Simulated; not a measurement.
AlH2S2F: molecular dynamics

The run: molecular dynamics of AlH2S2F, SMILES [F][Al]([SH])[SH]. Method and program: RKS revPBE/6-31G*.

The geometry comes from this level: PBE0-D4/def2-TZVP. Figures and captions count atoms from 1; the log counts them from 0 in places.

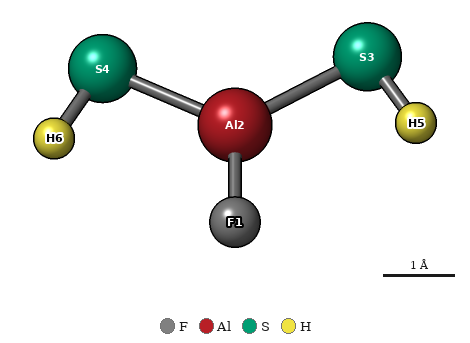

Fig. 1: The structure as given in the input (ball-and-stick view, seen at a tilt; atoms are numbered from 1 in the order of the input). Sticks mark near contacts. Bond lengths as drawn: Al–F 1.65 Å, Al–S 2.16 Å and H–S 1.35 Å.

**Results in brief**

- outcome: finished
- mean temperature over the second half: 526 K
- trajectory: 30 steps, 30 fs
- ensemble: nvt_nose_hoover
- temperature in the input: 700 K
- time step: 1 fs
- potential energy (last step): −31013.4391 eV
- SCF solution under orbital rotations (last step): stable
- largest force (length of the vector) (last step): 1.119 eV/Å
- dipole moment (last step): 1.68 D
- hardware: 4 threads of Arm Neoverse V1, 23 GiB of memory available, shared host
- wall time: 21 s (CPU time 76 s)
- peak memory: 0.15 GiB

**Remarks**

So short a trajectory is not equilibrated.

**Input file**
```yaml
crystal:
  periodic: [false, false, false]
  atoms:
    - {symbol: F, position_ang: [-0.767841, -1.381688, -0.632629]}
    - {symbol: Al, position_ang: [-0.014940, -0.049515, -0.025415]}
    - {symbol: S, position_ang: [2.128564, -0.086622, 0.275028]}
    - {symbol: S, position_ang: [-1.187807, 1.704888, 0.456949]}
    - {symbol: H, position_ang: [2.207796, -1.346459, -0.191049]}
    - {symbol: H, position_ang: [-2.323671, 1.095395, 0.070916]}
basis:
  gaussian: {orbitals: "6-31G*"}
hamiltonian: {xc: {name: revPBE}}
md: {timestep: 1 fs, n_steps: 30, ensemble: nvt_nose_hoover, temperature: 700, initial_velocities: maxwell_boltzmann, seed: 8}
```

Launched with:
```bash
dft run in.yaml --threads 4 --pin off --events-out ev --progress --plain --max-ram 10444MiB
```

**Output**
```
Functional definition: revPBE
  name "revPBE"
  cite "Zhang & Yang, Phys. Rev. Lett. 80, 890 (1998) doi:10.1103/PhysRevLett.80.890"
  cite "Perdew, Burke & Ernzerhof, Phys. Rev. Lett. 77, 3865 (1996) doi:10.1103/PhysRevLett.77.3865"
  parameter kappa = 1.245
  parameter beta = 0.06672455060314922
  exchange = pbe_x(kappa = kappa, mu = beta*pi^2/3)
  correlation = pbe_c(beta = beta)
844 factors; their error is unknown
mean field evaluation 1: about -31010.3104 eV, gradient 4.1e1 eV
mean field evaluation 2: about -31000.7890 eV, gradient 8.8e1 eV
mean field evaluation 4: about -31013.5658 eV, gradient 3.2e0 eV
mean field evaluation 8: about -31013.5563 eV, gradient 1.5e-1 eV
mean field -31013.55631401 eV, -1139.7271727965 hartree, gradient 6.1e-5 eV, S^2 0.000000; 0 other end points of the search recorded, 0 dependent functions left out
the calculation of the forces begins
reference -31013.55636648 eV, -1139.7271747247 hartree; 28, 28 occupied and 48, 48 virtual orbitals, 844 factors
md step     0: t =     0.00 fs  T =   700.0 K  F+E_penalty+E_count = -31013.55631401 eV  E_kin = 0.361928 eV  conserved = -31013.19438602 eV  (23 SCF iters)
these checks for a lower state are left out or cut short: starts, cluster_reference, orbital_swaps, neighbouring_geometries, increment
844 factors; their error is unknown
mean field evaluation 16: about -31013.5906 eV, gradient 3.0e-3 eV
mean field -31013.55043547 eV, -1139.7269567640 hartree, gradient 6.9e-6 eV, S^2 0.000000; 0 other end points of the search recorded, 0 dependent functions left out
the calculation of the forces begins
reference -31013.55048793 eV, -1139.7269586917 hartree; 28, 28 occupied and 48, 48 virtual orbitals, 844 factors
md step     1: t =     1.00 fs  T =   689.1 K  F+E_penalty+E_count = -31013.55043547 eV  E_kin = 0.356312 eV  conserved = -31013.19412410 eV  (27 SCF iters)
[... from here on the SCF iterations and repeated set-up lines of each step are left out, up to the last step ...]
md step     2: t =     2.00 fs  T =   672.5 K  F+E_penalty+E_count = -31013.54159945 eV  E_kin = 0.347719 eV  conserved = -31013.19388150 eV  (27 SCF iters)
md step     3: t =     3.00 fs  T =   656.5 K  F+E_penalty+E_count = -31013.53341535 eV  E_kin = 0.339444 eV  conserved = -31013.19397709 eV  (28 SCF iters)
md step     4: t =     4.00 fs  T =   639.1 K  F+E_penalty+E_count = -31013.52464161 eV  E_kin = 0.330417 eV  conserved = -31013.19423851 eV  (27 SCF iters)
md step     5: t =     5.00 fs  T =   613.6 K  F+E_penalty+E_count = -31013.51152248 eV  E_kin = 0.317256 eV  conserved = -31013.19429316 eV  (27 SCF iters)
md step     6: t =     6.00 fs  T =   578.4 K  F+E_penalty+E_count = -31013.49308508 eV  E_kin = 0.299046 eV  conserved = -31013.19408653 eV  (28 SCF iters)
md step     7: t =     7.00 fs  T =   538.6 K  F+E_penalty+E_count = -31013.47221184 eV  E_kin = 0.278455 eV  conserved = -31013.19383340 eV  (29 SCF iters)
md step     8: t =     8.00 fs  T =   501.2 K  F+E_penalty+E_count = -31013.45270059 eV  E_kin = 0.259116 eV  conserved = -31013.19370093 eV  (29 SCF iters)
md step     9: t =     9.00 fs  T =   470.3 K  F+E_penalty+E_count = -31013.43670259 eV  E_kin = 0.243178 eV  conserved = -31013.19369264 eV  (29 SCF iters)
md step    10: t =    10.00 fs  T =   446.7 K  F+E_penalty+E_count = -31013.42447953 eV  E_kin = 0.230965 eV  conserved = -31013.19374618 eV  (29 SCF iters)
md step    11: t =    11.00 fs  T =   428.8 K  F+E_penalty+E_count = -31013.41524852 eV  E_kin = 0.221726 eV  conserved = -31013.19383188 eV  (28 SCF iters)
md step    12: t =    12.00 fs  T =   414.5 K  F+E_penalty+E_count = -31013.40778485 eV  E_kin = 0.214299 eV  conserved = -31013.19388667 eV  (29 SCF iters)
md step    13: t =    13.00 fs  T =   402.8 K  F+E_penalty+E_count = -31013.40154034 eV  E_kin = 0.208274 eV  conserved = -31013.19377327 eV  (28 SCF iters)
md step    14: t =    14.00 fs  T =   397.5 K  F+E_penalty+E_count = -31013.39842283 eV  E_kin = 0.205510 eV  conserved = -31013.19354066 eV  (27 SCF iters)
md step    15: t =    15.00 fs  T =   404.3 K  F+E_penalty+E_count = -31013.40177611 eV  E_kin = 0.209025 eV  conserved = -31013.19351878 eV  (27 SCF iters)
md step    16: t =    16.00 fs  T =   423.4 K  F+E_penalty+E_count = -31013.41180833 eV  E_kin = 0.218922 eV  conserved = -31013.19381731 eV  (27 SCF iters)
md step    17: t =    17.00 fs  T =   447.2 K  F+E_penalty+E_count = -31013.42419431 eV  E_kin = 0.231222 eV  conserved = -31013.19409248 eV  (28 SCF iters)
md step    18: t =    18.00 fs  T =   468.3 K  F+E_penalty+E_count = -31013.43485004 eV  E_kin = 0.242128 eV  conserved = -31013.19405838 eV  (27 SCF iters)
md step    19: t =    19.00 fs  T =   487.1 K  F+E_penalty+E_count = -31013.44407458 eV  E_kin = 0.251825 eV  conserved = -31013.19382836 eV  (28 SCF iters)
md step    20: t =    20.00 fs  T =   509.2 K  F+E_penalty+E_count = -31013.45509895 eV  E_kin = 0.263264 eV  conserved = -31013.19368284 eV  (28 SCF iters)
md step    21: t =    21.00 fs  T =   538.3 K  F+E_penalty+E_count = -31013.46995554 eV  E_kin = 0.278337 eV  conserved = -31013.19376461 eV  (27 SCF iters)
md step    22: t =    22.00 fs  T =   571.8 K  F+E_penalty+E_count = -31013.48717780 eV  E_kin = 0.295637 eV  conserved = -31013.19401658 eV  (28 SCF iters)
md step    23: t =    23.00 fs  T =   601.7 K  F+E_penalty+E_count = -31013.50254751 eV  E_kin = 0.311091 eV  conserved = -31013.19429361 eV  (27 SCF iters)
md step    24: t =    24.00 fs  T =   619.2 K  F+E_penalty+E_count = -31013.51139796 eV  E_kin = 0.320150 eV  conserved = -31013.19447005 eV  (27 SCF iters)
md step    25: t =    25.00 fs  T =   619.0 K  F+E_penalty+E_count = -31013.51085560 eV  E_kin = 0.320034 eV  conserved = -31013.19444277 eV  (28 SCF iters)
md step    26: t =    26.00 fs  T =   602.3 K  F+E_penalty+E_count = -31013.50158713 eV  E_kin = 0.311420 eV  conserved = -31013.19418987 eV  (28 SCF iters)
md step    27: t =    27.00 fs  T =   577.0 K  F+E_penalty+E_count = -31013.48782990 eV  E_kin = 0.298308 eV  conserved = -31013.19394330 eV  (27 SCF iters)
md step    28: t =    28.00 fs  T =   550.2 K  F+E_penalty+E_count = -31013.47365489 eV  E_kin = 0.284456 eV  conserved = -31013.19401150 eV  (28 SCF iters)
md step    29: t =    29.00 fs  T =   521.2 K  F+E_penalty+E_count = -31013.45856202 eV  E_kin = 0.269478 eV  conserved = -31013.19428154 eV  (27 SCF iters)
these checks for a lower state are left out or cut short: starts, cluster_reference, orbital_swaps, neighbouring_geometries, increment
844 factors; their error is unknown
mean field -31013.43899947 eV, -1139.7228615666 hartree, gradient 8.3e-6 eV, S^2 0.000000; 0 other end points of the search recorded, 0 dependent functions left out
the calculation of the forces begins
reference -31013.43905223 eV, -1139.7228635053 hartree; 28, 28 occupied and 48, 48 virtual orbitals, 844 factors
844 factors; their error is unknown
mean field evaluation 256: about -31013.4390 eV, gradient 2.4e-2 eV
mean field -31013.43899947 eV, -1139.7228615666 hartree, gradient 8.3e-6 eV, S^2 0.000000; 1 other end points of the search recorded, 0 dependent functions left out
the calculation of the forces begins
reference -31013.43905223 eV, -1139.7228635053 hartree; 28, 28 occupied and 48, 48 virtual orbitals, 844 factors
md step    30: t =    30.00 fs  T =   484.0 K  F+E_penalty+E_count = -31013.43899947 eV  E_kin = 0.250223 eV  conserved = -31013.19435006 eV  (28 SCF iters)
```

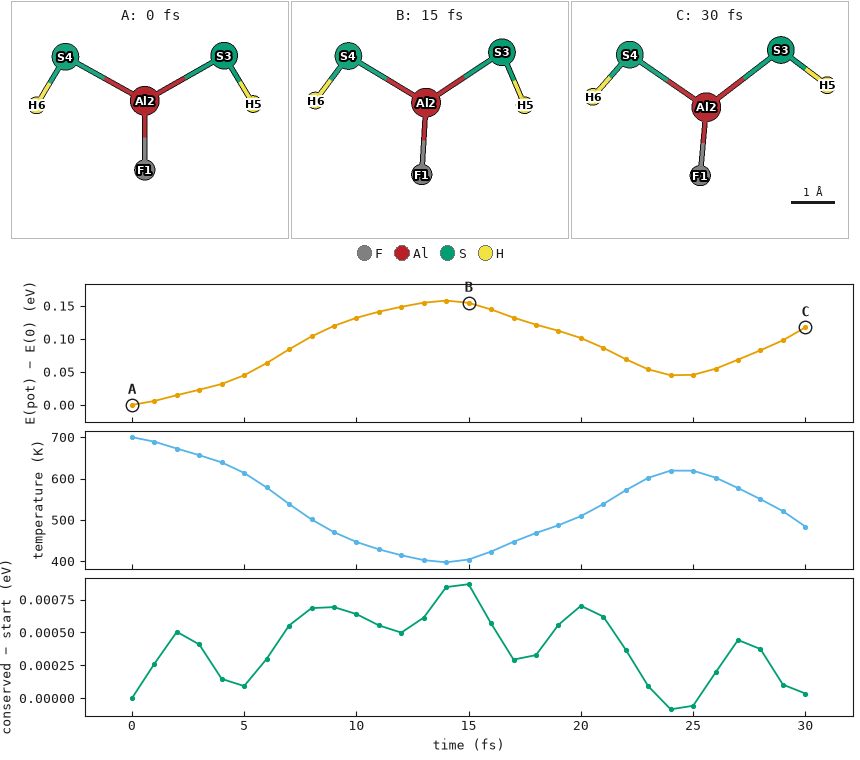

Fig. 2: Frames of the molecular dynamics (ball-and-stick, seen on its broad side) above the curves, on which the letters mark them. The trajectory kept here has 31 frames over 30 fs. The temperature starts at 700 K, ranges from 397 to 700 K and averages 526 K over the second half. The potential energy ends 0.117 eV above its first value. The conserved quantity stays within 0.00095 eV. After an unweighted best fit of the last frame on the first, the root-mean-square displacement is 0.26 Å.

```
Total energy: -31013.43905223 eV, -1139.7228635053 hartree
Atom 0 at    -0.935659    -1.454240    -0.636170 Å, force    -0.173806    -0.602343    -0.327174 eV/Å
Atom 1 at    -0.043355    -0.143944    -0.173641 Å, force     0.587052     0.635050     0.709549 eV/Å
Atom 2 at     2.118690     0.040451     0.351807 Å, force     0.161590    -0.619247    -0.284964 eV/Å
Atom 3 at    -1.069700     1.691914     0.490886 Å, force     0.083561     0.123938    -0.076459 eV/Å
Atom 4 at     2.692066    -1.182603     0.014937 Å, force    -0.541134     0.558010     0.050201 eV/Å
Atom 5 at    -2.326792     1.197591     0.377913 Å, force    -0.117263    -0.095408    -0.071153 eV/Å
Dipole moment:    -0.058742    -0.293437    -0.182824 e Å
```

**Trajectory as extended XYZ (Å, eV, eV/Å), 15 of the 31 frames kept, from step=0 to step=30**
```
6
Properties=species:S:1:pos:R:3:forces:R:3 step=0 time_fs=0.0 energy=-31013.55631 temperature=700.0
F    -0.7678   -1.3817   -0.6326   -0.4431  -0.7838  -0.3573
Al   -0.0149   -0.0495   -0.0254    0.2276   0.4024   0.1835
S     2.1286   -0.0866    0.2750    0.4454   0.3574   0.1998
S    -1.1878    1.7049    0.4569    0.0728   0.5596   0.2182
H     2.2078   -1.3465   -0.1910    0.0896  -0.3973  -0.1367
H    -2.3237    1.0954    0.0709   -0.3923  -0.1383  -0.1074
6
Properties=species:S:1:pos:R:3:forces:R:3 step=2 time_fs=2.0 energy=-31013.54160 temperature=672.5
F    -0.7844   -1.3905   -0.6340   -0.2315  -0.4915  -0.2254
Al   -0.0114   -0.0516   -0.0347    0.0102   0.1819   0.0966
S     2.1262   -0.0742    0.2818    0.4134  -0.2652  -0.0506
S    -1.1769    1.6996    0.4582    0.4279   0.8188   0.3433
H     2.1359   -1.3546   -0.2013    0.1894   0.1017   0.0670
H    -2.3071    1.1006    0.0998   -0.8094  -0.3456  -0.2310
6
Properties=species:S:1:pos:R:3:forces:R:3 step=4 time_fs=4.0 energy=-31013.52464 temperature=639.1
F    -0.8015   -1.4003   -0.6357   -0.0034  -0.1814  -0.0902
Al   -0.0078   -0.0535   -0.0439   -0.2296  -0.0739  -0.0020
S     2.1243   -0.0621    0.2886    0.3420  -0.7731  -0.2634
S    -1.1655    1.6952    0.4598   -0.0132   0.6683   0.2213
H     2.0713   -1.3592   -0.2091    0.3184   0.5006   0.2380
H    -2.3193    1.0936    0.1206   -0.4143  -0.1405  -0.1037
6
Properties=species:S:1:pos:R:3:forces:R:3 step=6 time_fs=6.0 energy=-31013.49308 temperature=578.4
F    -0.8186   -1.4105   -0.6377    0.2215   0.1125   0.0330
Al   -0.0045   -0.0555   -0.0531   -0.4669  -0.3181  -0.0915
S     2.1229   -0.0508    0.2951    0.2671  -0.8635  -0.3193
S    -1.1542    1.6916    0.4617   -0.7653   0.3622   0.0324
H     2.0189   -1.3456   -0.2081    0.4379   0.4919   0.2548
H    -2.3467    1.0816    0.1375    0.3057   0.2150   0.0906
6
Properties=species:S:1:pos:R:3:forces:R:3 step=9 time_fs=9.0 energy=-31013.43670 temperature=470.3
F    -0.8433   -1.4252   -0.6405    0.5130   0.4763   0.1764
Al   -0.0010   -0.0593   -0.0671   -0.7622  -0.5932  -0.1788
S     2.1213   -0.0358    0.3041    0.2269  -0.2720  -0.1205
S    -1.1390    1.6870    0.4645   -1.1612   0.2443  -0.0342
H     1.9723   -1.2963   -0.1907    0.5146  -0.2306   0.0010
H    -2.3622    1.0806    0.1700    0.6688   0.3752   0.1562
6
Properties=species:S:1:pos:R:3:forces:R:3 step=11 time_fs=11.0 energy=-31013.41525 temperature=428.8
F    -0.8585   -1.4339   -0.6419    0.6559   0.6500   0.2380
Al    0.0001   -0.0629   -0.0768   -0.8871  -0.7117  -0.2021
S     2.1206   -0.0263    0.3099    0.2190   0.1237   0.0138
S    -1.1306    1.6843    0.4664   -0.7306   0.4683   0.0737
H     1.9656   -1.2697   -0.1773    0.5165  -0.6838  -0.1632
H    -2.3426    1.0970    0.1988    0.2263   0.1535   0.0398
6
Properties=species:S:1:pos:R:3:forces:R:3 step=13 time_fs=13.0 energy=-31013.40154 temperature=402.8
F    -0.8724   -1.4413   -0.6429    0.7489   0.7610   0.2707
Al   -0.0001   -0.0675   -0.0868   -0.9421  -0.7925  -0.2014
S     2.1201   -0.0166    0.3157    0.1597  -0.0167  -0.0590
S    -1.1230    1.6822    0.4684    0.0121   0.8074   0.2199
H     1.9787   -1.2679   -0.1696    0.5356  -0.5599  -0.1111
H    -2.3151    1.1190    0.2290   -0.5142  -0.1992  -0.1191
6
Properties=species:S:1:pos:R:3:forces:R:3 step=15 time_fs=15.0 energy=-31013.40178 temperature=404.3
F    -0.8848   -1.4471   -0.6433    0.7932   0.8053   0.2746
Al   -0.0017   -0.0733   -0.0970   -0.9363  -0.8354  -0.1779
S     2.1199   -0.0071    0.3214    0.0819  -0.5666  -0.2829
S    -1.1154    1.6810    0.4706    0.3350   0.9268   0.2582
H     2.0122   -1.2863   -0.1658    0.5411   0.0111   0.0999
H    -2.3062    1.1338    0.2550   -0.8148  -0.3413  -0.1719
6
Properties=species:S:1:pos:R:3:forces:R:3 step=17 time_fs=17.0 energy=-31013.42419 temperature=447.2
F    -0.8956   -1.4514   -0.6431    0.7924   0.7816   0.2513
Al   -0.0045   -0.0802   -0.1075   -0.8820  -0.8227  -0.1281
S     2.1197    0.0018    0.3268    0.0490  -1.0131  -0.4574
S    -1.1075    1.6810    0.4731   -0.1644   0.6655   0.1494
H     2.0664   -1.3046   -0.1583    0.4789   0.4993   0.2645
H    -2.3262    1.1366    0.2748   -0.2738  -0.1107  -0.0796
6
Properties=species:S:1:pos:R:3:forces:R:3 step=19 time_fs=19.0 energy=-31013.44407 temperature=487.1
F    -0.9048   -1.4540   -0.6425    0.7463   0.6914   0.2028
Al   -0.0087   -0.0883   -0.1182   -0.7779  -0.7361  -0.0478
S     2.1196    0.0095    0.3316    0.0492  -1.0651  -0.4798
S    -1.0998    1.6817    0.4758   -0.8430   0.3205   0.0255
H     2.1388   -1.3048   -0.1410    0.3665   0.6003   0.2766
H    -2.3564    1.1353    0.2916    0.4589   0.1891   0.0227
6
Properties=species:S:1:pos:R:3:forces:R:3 step=21 time_fs=21.0 energy=-31013.46996 temperature=538.3
F    -0.9125   -1.4553   -0.6414    0.6522   0.5388   0.1318
Al   -0.0139   -0.0975   -0.1290   -0.6149  -0.5733   0.0629
S     2.1196    0.0160    0.3359    0.0226  -0.6986  -0.3542
S    -1.0931    1.6828    0.4786   -1.0817   0.1466  -0.0300
H     2.2254   -1.2829   -0.1134    0.2643   0.2895   0.1400
H    -2.3701    1.1407    0.3090    0.7574   0.2969   0.0496
6
Properties=species:S:1:pos:R:3:forces:R:3 step=24 time_fs=24.0 energy=-31013.51140 temperature=619.2
F    -0.9216   -1.4553   -0.6394    0.4229   0.2101  -0.0088
Al   -0.0234   -0.1127   -0.1450   -0.2573  -0.2191   0.2710
S     2.1195    0.0244    0.3416   -0.1235   0.0381  -0.1153
S    -1.0852    1.6849    0.4826   -0.3571   0.2872   0.0054
H     2.3740   -1.2358   -0.0645    0.1875  -0.3382  -0.1113
H    -2.3416    1.1679    0.3380    0.1276   0.0219  -0.0410
6
Properties=species:S:1:pos:R:3:forces:R:3 step=26 time_fs=26.0 energy=-31013.50159 temperature=602.3
F    -0.9266   -1.4546   -0.6380    0.2269  -0.0567  -0.1170
Al   -0.0302   -0.1233   -0.1552    0.0305   0.0607   0.4227
S     2.1194    0.0299    0.3452   -0.1364  -0.0006  -0.1280
S    -1.0806    1.6867    0.4853    0.4676   0.4964   0.0481
H     2.4823   -1.2164   -0.0356    0.0428  -0.2128  -0.1023
H    -2.3123    1.1889    0.3560   -0.6314  -0.2870  -0.1235
6
Properties=species:S:1:pos:R:3:forces:R:3 step=28 time_fs=28.0 energy=-31013.47366 temperature=550.2
F    -0.9312   -1.4541   -0.6369    0.0197  -0.3379  -0.2269
Al   -0.0370   -0.1339   -0.1648    0.3212   0.3533   0.5721
S     2.1190    0.0354    0.3486    0.0101  -0.3846  -0.2337
S    -1.0755    1.6890    0.4881    0.6821   0.4632   0.0209
H     2.5919   -1.2041   -0.0103   -0.2538   0.2545   0.0017
H    -2.3057    1.1995    0.3694   -0.7792  -0.3485  -0.1341
6
Properties=species:S:1:pos:R:3:forces:R:3 step=30 time_fs=30.0 energy=-31013.43900 temperature=484.0
F    -0.9357   -1.4542   -0.6362   -0.1738  -0.6023  -0.3272
Al   -0.0434   -0.1439   -0.1736    0.5871   0.6351   0.7095
S     2.1187    0.0405    0.3518    0.1616  -0.6192  -0.2850
S    -1.0697    1.6919    0.4909    0.0836   0.1239  -0.0765
H     2.6921   -1.1826    0.0149   -0.5411   0.5580   0.0502
H    -2.3268    1.1976    0.3779   -0.1173  -0.0954  -0.0712
```

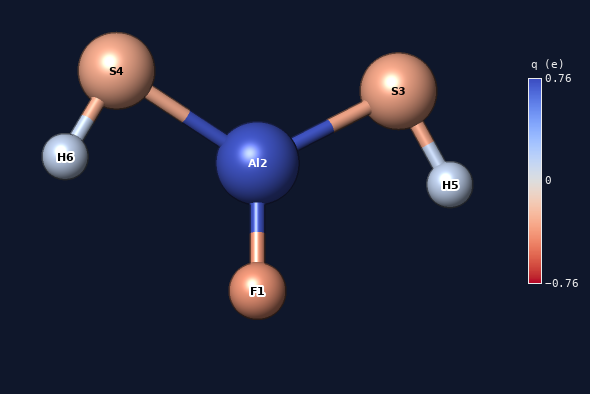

Fig. 3: Mulliken charges, as the colour of each atom (ball-and-stick view, seen at a tilt; atoms are numbered from 1 in the order of the input). By element: F −0.38, Al +0.72, S −0.31 to −0.30 and H +0.13 e.
